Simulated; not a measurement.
## ZnS (Wurtzite-2H, P6_3mc): mode 6 B1 against volume, fitted and tested on a withheld row

The database entry behind the starting cell differs from later determinations by our own check (about 0.4 % short), so it need not match the best structure at ambient conditions.

System: ZnS (Wurtzite-2H, P6_3mc), 2 S and 2 Zn in the cell. From the study “Phonons of ZnS (Wurtzite-2H, P6_3mc) against volume”.

Method: DFT LDA, scalar-relativistic, plane waves, PAW; PAW set soft_1. Settings shared by all rows: cutoff 420 eV. These are harmonic frequencies at zero temperature: anharmonic shifts, linewidths and thermal expansion are left out. The PAW files were made for PBE; the program adapts parts of them to the functional of the run, but their partial waves stay those of PBE, an approximation that was not tested in this session. Only the zone centre was solved, so an instability at another wavevector cannot show here.

Without the LO-TO term; each mode is tracked from rest by its pattern, and modes that stay within 0.3 cm⁻¹ of each other stand once; shape and atoms are relaxed in each cell where symmetry leaves them free.

Results; the value marked ? is withheld:

```csv
volume (Å³/atom),mode 6 B1 (cm⁻¹)
16.726,220.56
17.098,216.05
17.47,?
17.841,207.66
18.213,203.68
18.399,201.72
18.585,199.81
18.956,196.01
19.328,192.27
19.7,188.57
```

**Question.** What mode 6 B1 should the row at volume = 17.47 Å³/atom hold? Fit a suitable law to the other rows.

**Law.** A mode obeys ln ω = const − γ ln V where its Grüneisen parameter γ is constant; over this range γ drifts, so a cubic in u = ln(V/18.399) is fitted. In symbols, ln ω = c0 + c1 u + c2 u² + c3 u³, with mode 6 B1 in cm⁻¹.

**Fit.** Least squares on 9 rows gives c0 = 5.30695, c1 = -0.94971, c2 = -0.38178 and c3 = -2.5068.

```
volume (Å³/atom)    ln ω  computed      fit  computed − fit
          16.726  5.3962    220.56  220.564          -0.004
          17.098  5.3755    216.05  216.055          -0.005
          17.841  5.3359    207.66  207.662          -0.002
          18.213  5.3166    203.68  203.683          -0.003
          18.399  5.3069    201.72  201.734          -0.014
          18.585  5.2974    199.81  199.808           0.002
          18.956  5.2782    196.01  196.021          -0.011
          19.328  5.2589    192.27  192.278          -0.008
            19.7  5.2395    188.57  188.572          -0.002
```

At u = 0 the slope gives γ = −c1 = 0.95, and γ changes by −2 c2 = 0.764 per unit of ln V.

**Prediction.** At volume = 17.47 Å³/atom, the fit gives ln ω = 5.3555, so the law predicts 211.765 cm⁻¹. The computed value is 211.77 cm⁻¹, within one unit of its last digit of the prediction. The row lies between fitted rows, so this is an interpolation.

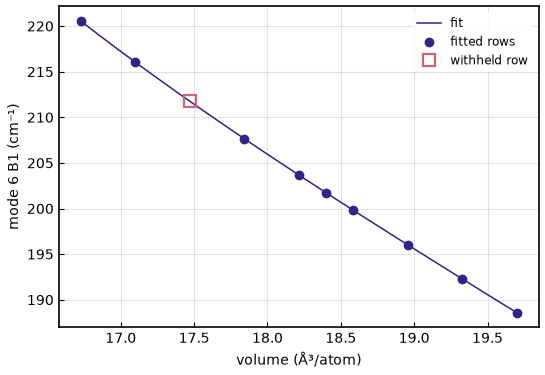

The rows, the fitted law and the withheld row.

Measured cost of this study's runs, whether or not they are used above (LDA, ZnS, 4 atoms, cutoff 420 eV), all on 8 threads of Arm Neoverse V1, shared host:

| run | k-mesh | runs | wall time |
| --- | --- | --- | --- |
| cell relaxation | 9×9×6 | 1 | 9.7 s |
| cell relaxation | 12×12×8 | 10 | 7 to 16 s each |
| DFPT phonons and Raman tensors | 12×12×8 | 1 | 5.7 min |
| DFPT phonons | 12×12×8 | 9 | 92 s to 2 min each |

[Logs are printed without paths, hosts, clocks, repeated set-up lines and the standing remarks that a program may print on its own settings, such as how far it seeks lower states.]

[Hosts, paths, dates, database ids (printed as entryN), source tags and the programs' standing remarks are cut or masked in the printed files.]
